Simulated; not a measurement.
# Neighbours in CuCl, shell by shell

CuCl in the cubic space group F4̄3m, with a = 5.208 Å. Cell and atoms were relaxed with LDA.

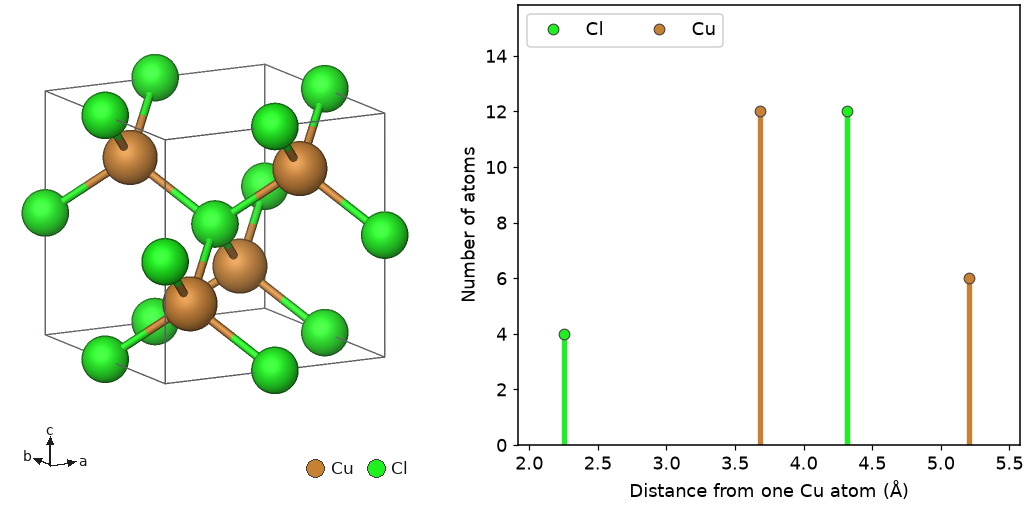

Counting outward from one Cu, the atoms come in shells: 4 Cl at 2.25 Å, 12 Cu at 3.68 Å, 12 Cl at 4.32 Å and 6 Cu at 5.21 Å. These are the distances at which a pair distribution function of the crystal peaks. The nearest other Cu atoms lie 3.68 Å away, 1.63 times as far as the first shell.

| distance (Å) | element | atoms |
| --- | --- | --- |
| 2.255 | Cl | 4 |
| 3.682 | Cu | 12 |
| 4.318 | Cl | 12 |
| 5.208 | Cu | 6 |

Run time: 6.7 s on 2 threads of Arm Neoverse V2, shared host (cell relaxation, LDA, CuCl, 2 atoms, k-mesh 9×9×9, cutoff 420 eV).
